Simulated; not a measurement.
## Wannier-function calculation, with input and output: MoS2

- system: MoS2 (3 atoms in the cell)
- method: DFT, PBE, plane waves, PAW, no spin polarisation

The structure derives from an entry of the Crystallography Open Database. The geometry comes from this level: r2scan-rvv10. It belongs to a series of runs on one base structure; here: loose tolerance.

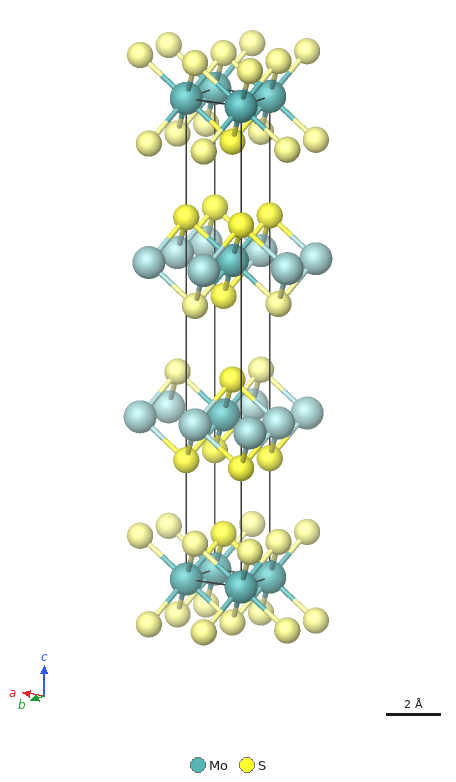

Fig. 1: The structure (ball-and-stick view of the cell 3 times as large as that of the calculation, set on its symmetry axes, seen at an oblique angle; neighbours outside the cell are drawn fainter). An atom can appear more than once, as a periodic image.

Summary:

| quantity | value |
| --- | --- |
| outcome | converged |
| space group (tolerance 0.01 Å) | R-3m (166) |
| electrons treated | 26 |
| free energy | −6761.9456 eV |
| total spread of the Wannier functions | 14.753 Å² |
| Fermi energy | 11.059 eV |
| band gap | none (metallic) |
| hardware | 4 threads of Arm Neoverse V1, 24 GiB of memory available, shared host |
| wall time | 3.4 s (CPU time 12 s) |
| peak memory | 0.41 GiB |

Remarks:

Settings chosen away from the usual ones: loose tolerance. Warnings of the run: the eigensolver left some states unconverged.

The input:
```yaml
crystal:
  lattice:
    - [1.5965478212, 0.9217673143, 6.0769183289]
    - [-1.5965478212, 0.9217673143, 6.0769183289]
    - [0.0, -1.8435346286, 6.0769183289]
  atoms:
    - { symbol: Mo, position: [0.0, 0.0, 0.0] }
    - { symbol: S, position: [0.7525775323, 0.7525775323, 0.7525775323] }
    - { symbol: S, position: [0.2474224677, 0.2474224677, 0.2474224677] }
kpoints:
  mp_grid: { grid: [8, 8, 8] }
  band_path:
    path:
      - [[0.0, 0.0, 0.0], [0.5, 0.5, 0.5], [0.8179947747375, 0.1820052252625, 0.5]]
      - [[0.5, -0.1820052252625, 0.1820052252625], [0.5, -2.495296854324e-16, -3.070785037312e-16], [0.0, 0.0, 0.0], [0.3410026126313, -0.3410026126313, -2.844013779212e-17]]
      - [[0.6589973873687, -7.745026771657e-17, 0.3410026126313], [0.5, 1.293597902458e-16, 0.5], [0.0, 0.0, 0.0]]
    npoints: 10
hamiltonian:
  xc: pbe
scf:
  occupations: { method: fermi_dirac, width: 0.02 }
  n_extra_bands: 6
output:
  forces: false
  stress: false
  eigenvalues: true
  wannier:
    kmesh: [6, 6, 6]
    projections: [{ species: S, l: p, shell: 3 }]
    minimise: true
    write_hr: true
    conv_tol: 0.001
    max_iter: 1000
  write_density: true
  write_potential: true
  elf: true
  volumetric_format: npy
```

File wannier.win:
```
! dft wannier90 interface
! projections by site (counted from 0) and shell: 1 3P, 2 3P
! states of the run's bands (counted from 1): combinations of 7-15
! their least projectability: 0.5071
num_bands = 6
num_wann  = 6
num_iter  = 2000
conv_tol = 1e-3
conv_window = 5
guiding_centres = true
write_hr = true

begin unit_cell_cart
Ang
       1.5965478211619557       0.9217673143219645             6.0769183289
      -1.5965478211619557       0.9217673143219645             6.0769183289
                      0.0      -1.8435346286439303             6.0769183289
end unit_cell_cart

begin atoms_frac
Mo                       0.0                      0.0                      0.0
S               0.7525775323             0.7525775323             0.7525775323
S               0.2474224677             0.2474224677             0.2474224677
end atoms_frac

mp_grid = 6 6 6
```

Launched with:
```bash
dft run input.yaml --threads 4 --pin off --max-ram 3686MiB --backend cpu --events-out ev --progress --plain --runs-dir out
```

The program's output:
```
basis.fft_grid_basis auto: the FFT boxes are laid along the combinations [[1, -1, 0], [0, 1, 0], [0, -1, 1]] of the cell's own vectors, 3.193, 6.350 and 3.193 Å long. The dense box has 24×45×24 points. Along the cell's own vectors, as sized, it would have 45×45×45, 3.52 times as many. Of the 12 symmetry operations that the crystal satisfies within crystal.symmetry.tolerance (time reversal apart; of a slab, those that keep its plane) the dense box along the cell's own vectors carries 12, and the one as laid loses 8 of those. basis.fft_grid_basis: typed keeps the cell's own vectors: state it where this run's energies or levels are differenced outside the engine with another run's, or held beside a run that keeps those vectors. Those combinations have planes normal to reciprocal vector 3, as the cell's own vectors have. Each planar average written beside output.write_density, output.write_potential has a row for each plane of the box: 24. The volumetric files lie along those combinations, not along the cell's own vectors: a cube or XSF file states them, and fields.json those of NumPy files.
scf.n_extra_bands = 6 over 13 filled bands (N_el = 26.0): the run solves 19 bands
Engine: dft, aarch64-unknown-linux-gnu
Pseudopotentials: kind: paw
Pseudopotential: Mo, paw, valence charge 14, recommended cutoff 420 eV (normal), Mo.paw
Pseudopotential: S, paw, valence charge 6, recommended cutoff 420 eV (normal), S.paw
Functional definition: PBE
  parameter kappa = 0.804
  parameter beta = 0.06672455060314922
  exchange = pbe_x(kappa = kappa, mu = beta*pi^2/3)
  correlation = pbe_c(beta = beta)
Crystal: 3 atoms, lattice volume = 53.658 Å³
Basis set: ecut = 420 eV, 1059 PW (Γ), FFT grids on a1−a2, a2, −a2+a3
Bands: 19, of which v1, the nominal top of the filled ones, is band 13 counted from 1 (12 counted from 0)
Symmetry: 12 space group operations
Space group: R-3m (ITA 166), of the structure as read, at distance tolerance 3.8e-5 Å
k-points: 65 of 512
Non-local potential: Mo, projectors of the file, l = 0: 3, l = 1: 2, l = 2: 2, l = 3: 1
Non-local potential: S, projectors of the file, l = 0: 2, l = 1: 2, l = 2: 2
PAW form: soft (Blöchl's): semilocal exchange-correlation on the pseudo side does not see the compensation charge
PAW one-centre angular grid: Mo, 590 points (default); XC on 64 Gauss nodes
PAW one-centre angular grid: S, 110 points (default); XC on 64 Gauss nodes
Initial density: superposition of atomic densities (neutral atoms: chi_scale 0, normalization atom), corrected by the library's trained network
Initial wavefunctions: pseudopotential atomic-orbital guess
Functional: x = pbe(κ = 0.804, μ = 0.2195149727645171), c = pbe(β = 0.06672455060314922)
SCF iter   1: F=—  HF=-6761.948862 eV  |F-HF|=—  |Δ(HF+E_count)|=         —  Δρ=5.58e-3  dr2=2.64e-2  ethr=1.77e-3  ⟨swp⟩=6.2  Hψ=6963  notcnv=0
preconditioner: auto → none  [insulator: Δε(μ)=0.052 eV  Ē_g=9.578 eV  σ=0.020 eV  W_gap=0.57  n_scr=16 (ndim 8)  ℏωp=21.5 eV  f_vac=0.009  D(μ)=1.29/eV (n_scr^D=4)  ε∞_Penn≈6.0]
SCF iter   2: F=—  HF=-6761.945411 eV  |F-HF|=—  |Δ(HF+E_count)|=   3.45e-3  Δρ=2.06e-3  dr2=1.51e-3  ethr=1.02e-4  ⟨swp⟩=2.2  Hψ=2095  notcnv=0  defer=85
SCF iter   3: F=—  HF=-6761.945475 eV  |F-HF|=—  |Δ(HF+E_count)|=   6.40e-5  Δρ=8.70e-4  dr2=3.93e-4  ethr=5.80e-6  ⟨swp⟩=2.0  Hψ=1814  notcnv=0  defer=85
SCF iter   4: F=—  HF=-6761.945581 eV  |F-HF|=—  |Δ(HF+E_count)|=   1.06e-4  Δρ=2.30e-4  dr2=1.38e-5  ethr=1.51e-6  ⟨swp⟩=1.9  Hψ=1470  notcnv=0  defer=85
SCF iter   5: F=—  HF=-6761.945597 eV  |F-HF|=—  |Δ(HF+E_count)|=   1.62e-5  Δρ=1.98e-5  dr2=2.10e-7  ethr=5.31e-8  ⟨swp⟩=2.0  Hψ=1674  notcnv=0  defer=85
SCF iter   6: F=-6761.945597 eV  HF=-6761.945597 eV  |F-HF|=1.48e-8  |Δ(HF+E_count)|=   1.33e-7  Δρ=3.78e-6  dr2=1.94e-8  ethr=3.85e-10  ⟨swp⟩=6.8  Hψ=4291  notcnv=0
SCF 1 converged in 6 iterations: F = -6761.945597 eV  dr2 = 1.94e-8
  greatest PAW one-centre occupation: 0.998 electrons in one spin orbital (limit 2), on the Mo atom at site 0 (counted from 0), in its partial waves of l = 0
```

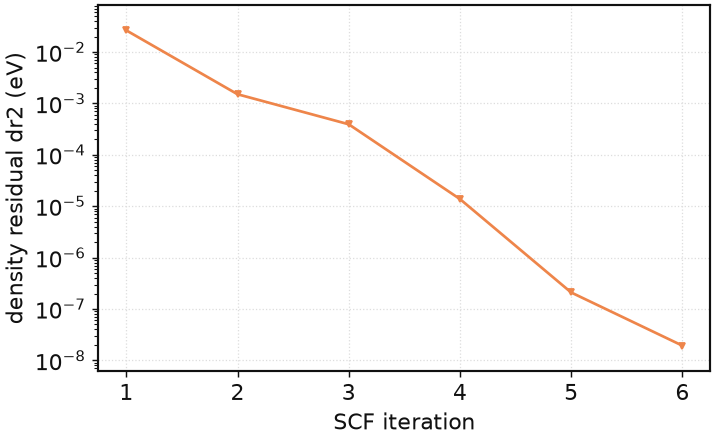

Fig. 2: Convergence of the self-consistent field: density residual dr2 against the SCF iteration. The residual falls at every step.

```
NSCF: frozen V_eff on 73 k-points
NSCF: frozen V_eff on 35 k-points
WARN: eigensolver did not converge in 2 slots of this pass, the one above among them; of largest residual over every band (k=5): 1 band(s) unlocked (lowest unlocked band 18, counted from 0; max residual 1.02e-5 eV among the unlocked bands, 1.02e-5 eV over every band); of lowest unlocked band (k=5): band 18
the Wannier pass solved 35 of the 216 points of its mesh, and has the states at the others by symmetry: states obtained by the crystal's operations at points that were solved too leave a residual of 2.21e-13 eV (read by the count's bands and the next), within 8.33e-6 eV
NSCF: frozen V_eff on 35 k-points
the Wannier pass solved 35 of the 216 points of its mesh, and has the states at the others by symmetry: states obtained by the crystal's operations at points that were solved too leave a residual of 2.33e-13 eV (read by the count's bands and the next), within 8.33e-6 eV
SCF converged after 6 iterations
Free energy (F): -6761.945597 eV
Harris-Foulkes:  -6761.945597 eV  (|F-HF|=1.48e-8)
Internal energy: -6761.943761 eV  (E = F + TS)
E sigma→0 (E₀):  -6761.944679 eV
Entropy (-TS):   -0.001836 eV (-0.612 meV/atom)
Fermi energy:    11.058756 eV
--- Per-component energies (eV) ---
  E_band       = -155.949991
  E_kinetic    = 655.296837
  E_local      = -1900.196599  (includes V_loc(G=0)·N_el)
  E_nonlocal   = 199.495411
  E_hartree    = 723.594924
  E_xc         = -377.994195
  E_vxc        = -404.341105  (∫ρ·V_xc dr)
  E_paw        = -4401.572151  (= ΣΔE_a)
  E_vpaw       = -153.398797  (= ΣTr[D̂ρ^β])
  E_aug_tail   = 0.000046  (compensation charges beyond the density's cutoff)
  E_ewald      = -1660.568033
  E_smearing   = -0.001836  (= −TS)
  E_closure    = -0.000000  (closes the sum)
  Σ components = -6761.945597   (vs F -6761.945597, Δ=0.00e0)
--- Band table (eV; the first three rows and the last of 65) ---
  k-point 0: bands = ["-50.7129", "-24.7617", "-24.6909", "-24.6909", "-3.9486", "-2.3632", "4.1226", "7.1253", "7.1253", "9.4746", "9.8059", "10.1350", "10.1350", "10.8640", "10.8640", "14.2318", "14.2318", "17.1658", "17.6382"]
  k-point 1: bands = ["-50.7076", "-24.7513", "-24.7443", "-24.7032", "-3.7054", "-2.3160", "4.4394", "6.6284", "7.2430", "8.8729", "9.4874", "9.5323", "9.9719", "11.1276", "11.5035", "13.7345", "14.1018", "18.1445", "18.4059"]
  k-point 2: bands = ["-50.6949", "-24.8723", "-24.7327", "-24.7254", "-3.0707", "-2.1670", "5.0890", "6.1546", "6.8801", "7.3045", "9.0362", "9.1303", "9.5427", "11.6699", "11.9362", "13.9689", "14.0606", "18.1531", "18.8038"]
  k-point 64: bands = ["-50.7129", "-24.7618", "-24.6909", "-24.6909", "-3.6246", "-2.8641", "5.2591", "7.1355", "7.1491", "7.1491", "10.1491", "10.1491", "10.7294", "10.7294", "10.9928", "14.3751", "14.3751", "17.2414", "18.8935"]
Wannier search: line search 1 of at most 1000: gauge-dependent spread (as the search counts it) 0.6791523 Å², largest recent change 8.1e-2 Å² and fall left 8.4e-5 Å² against conv_tol 1.0e-3 Å², 0 stops escaped
WARN: [file] 22 periodic images of 22 elements of H(R) lie 4.88e-4 to 1.95e-3 Å beyond their element's nearest image, near the 9.77e-4 Å window within which an element is shared among its images; whether they share it moves the interpolated H(k) by 1.7e-2 eV (Frobenius norm, root mean square over the Brillouin zone); at the model's own mesh points H(k) does not change
```

File rho_z.tsv:
```
# z_ang	rho[e/angstrom^3]
# format = dft-planar-average/11
# lattice	1.596547821	0.921767314	6.076918329
# lattice	-1.596547821	0.921767314	6.076918329
# lattice	0.000000000	-1.843534629	6.076918329
# sites	3
# site	42	0.000000000	0.000000000	0.000000000
# site	16	0.000000000	-0.000000000	13.720056600
# site	16	0.000000000	-0.000000000	4.510698387
0.000000	8.046779e-1
0.264600	7.915608e-1
0.529200	7.503033e-1
0.793800	6.797032e-1
1.058400	5.872191e-1
1.323000	4.901413e-1
1.587600	4.075320e-1
1.852199	3.505984e-1
2.116799	3.188585e-1
2.381399	3.036034e-1
2.645999	2.958838e-1
2.910599	2.916719e-1
3.175199	2.902867e-1
3.439799	2.916719e-1
3.704399	2.958838e-1
3.968999	3.036034e-1
4.233599	3.188585e-1
4.498199	3.505984e-1
4.762799	4.075320e-1
5.027399	4.901413e-1
5.291998	5.872191e-1
5.556598	6.797032e-1
5.821198	7.503033e-1
6.085798	7.915608e-1
```

File v_z.tsv:
```
# z_ang	v_es[eV]	v_tot[eV]
# format = dft-planar-average/11
# xc	pbe
# density_cutoff_ev	1680
# datasets	Mo=:simpson_from_first_knot:soft	S=:simpson_from_first_knot:soft
# lattice	1.596547821	0.921767314	6.076918329
# lattice	-1.596547821	0.921767314	6.076918329
# lattice	0.000000000	-1.843534629	6.076918329
# sites	3
# site	42	0.000000000	0.000000000	0.000000000
# site	16	0.000000000	-0.000000000	13.720056600
# site	16	0.000000000	-0.000000000	4.510698387
0.000000	3.743774e-1	-1.197009e1
0.264600	4.689024e-1	-1.181316e1
0.529200	8.033980e-1	-1.132270e1
0.793800	1.469379e0	-1.044451e1
1.058400	2.472047e0	-9.167444e0
1.323000	3.690340e0	-7.602647e0
1.587600	4.967756e0	-5.927375e0
1.852199	6.164159e0	-4.325898e0
2.116799	7.187071e0	-2.941903e0
2.381399	8.028672e0	-1.834463e0
2.645999	8.733209e0	-9.886200e-1
2.910599	9.257145e0	-4.215639e-1
3.175199	9.457985e0	-2.161852e-1
3.439799	9.257145e0	-4.215639e-1
3.704399	8.733209e0	-9.886200e-1
3.968999	8.028672e0	-1.834463e0
4.233599	7.187071e0	-2.941903e0
4.498199	6.164159e0	-4.325898e0
4.762799	4.967756e0	-5.927375e0
5.027399	3.690340e0	-7.602647e0
5.291998	2.472047e0	-9.167444e0
5.556598	1.469379e0	-1.044451e1
5.821198	8.033980e-1	-1.132270e1
6.085798	4.689024e-1	-1.181316e1
```

File wannier.spreads.toml:
```
omega_i_ang2 = 14.08089590856703
omega_d_ang2 = 0.055852182138506984
omega_od_ang2 = 0.6163767061769762
omega_total_ang2 = 14.753124796882513
least_projectability = 0.5071046995981385
b_vectors_match_mmn = true
n_iter = 12
converged = true
rejected_fitted_steps = 0

[[wannier]]
r = [-0.0402346281562525, -0.11548601406301406, 4.867635796768464]
spread = 2.4309893149368698

[[wannier]]
r = [0.08387528332349187, 0.0909160732967012, 4.867283508091992]
spread = 2.431414230349276

[[wannier]]
r = [-0.03161197217319058, 0.12184632759053847, 13.365175487295382]
spread = 2.4317091496763226

[[wannier]]
r = [0.0793979850417784, -0.09339653172606754, 13.36497271527066]
spread = 2.432522056250207

[[wannier]]
r = [-0.043981862891204385, -0.025714971336437936, 13.495389041075457]
spread = 2.512246260361792

[[wannier]]
r = [-0.0395384448636614, 0.022275410399343047, 4.731690715361446]
spread = 2.5142437853088886

[[curvature_check]]
after_line_search = 7
omega_tilde_before_ang2 = 0.6753843503546949
krylov_steps = 33
lowest_ritz_value_ang2 = -0.024162574977034425
residual_ang2 = 7.772164900359705e-19
settled = true
first_negative_step = 4
curvature_along_ang2 = -0.02391646558328372
angle_rad = 0.3970075926173566
omega_tilde_after_ang2 = 0.6735929405943811
outcome = "escaped"

[[curvature_check]]
after_line_search = 12
omega_tilde_before_ang2 = 0.6722288883154831
krylov_steps = 24
lowest_ritz_value_ang2 = 0.01016628820543175
residual_ang2 = 7.259612109230102e-11
settled = true
outcome = "no-negative-curvature"
```

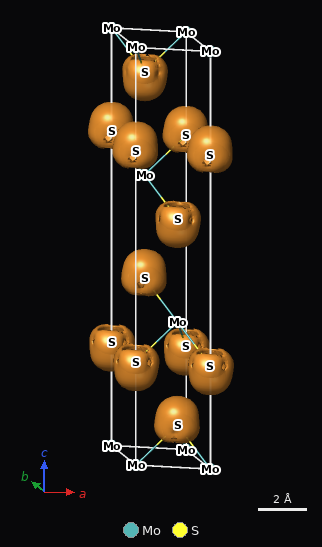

Fig. 3: Isosurface of the ELF at 0.8 (orange), seen slightly off an axis. Core shells and regions of very low density are left out. Sticks mark near contacts. The outline is the cell set on symmetry axes. Values along the shortest contacts: Mo–S (2.42 Å): the ELF is about 0.40 at the midpoint. In a PAW calculation such maps are meaningful between the atoms, not at the nuclei.

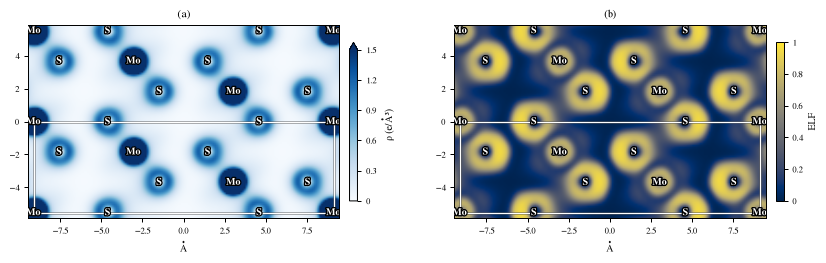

Fig. 4: (a) valence pseudo-density; (b) ELF on the (110) plane of the conventional cell. The section cuts through Mo and S sites. Mo–S (2.42 Å): ρ is about 0.56 e/Å³ halfway; the ELF is about 0.40 at the midpoint. Away from the nuclei the density in this plane falls to 0.02 e/Å³ at its lowest. The strong features right at Mo lie inside the PAW spheres (semicore, d or f shells) and say nothing about bonding.
